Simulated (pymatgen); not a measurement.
# X-ray and neutron powder patterns of CsGeBr₃

CsGeBr₃ in the trigonal space group R3m, a = 7.939 Å and c = 10.005 Å (computed by DFT). Both patterns were computed from this one structure by kinematic theory, for Cu Kα₁ radiation (1.5406 Å) and neutrons of 1.1545 Å (nuclear scattering alone). The axis d doesn’t depend on the wavelength, so lines of the same planes stand at the same place.

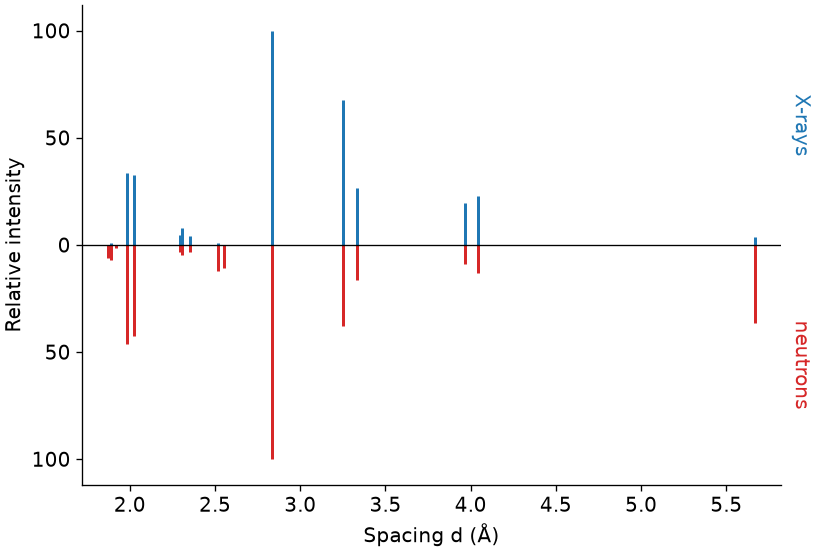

(202), at d = 2.833 Å, is the strongest line with both in the range shown. (101) goes from 4 % with X-rays to 37 % with neutrons. (021) goes from 68 % with X-rays to 38 % with neutrons. X-rays scatter from electrons, so Cs with 55 of them outweighs Ge with 32, and the atoms' scattering falls off towards small d. Neutrons scatter from nuclei, without such a fall-off, and with scattering lengths that have nothing to do with the number of electrons: 5.4 fm for Cs, 6.8 fm for Br and 8.2 fm for Ge. The X-ray pattern was computed with B factors of 0.5 to 0.8 Å², the neutron pattern with B factors of 1.3 to 1.6 Å². Both patterns are scaled to their strongest line in the range shown; lines under about 0.5 % are missing. The run says nothing on whether this crystal structure is the stable one.

What the underlying runs cost (pymatgen, CsGeBr3), all on 1 thread of Intel Xeon 6975P-C (Granite Rapids), shared host:

| run | wall time |
| --- | --- |
| X-ray powder pattern | 2.9 s |
| neutron powder pattern | 2.9 s |
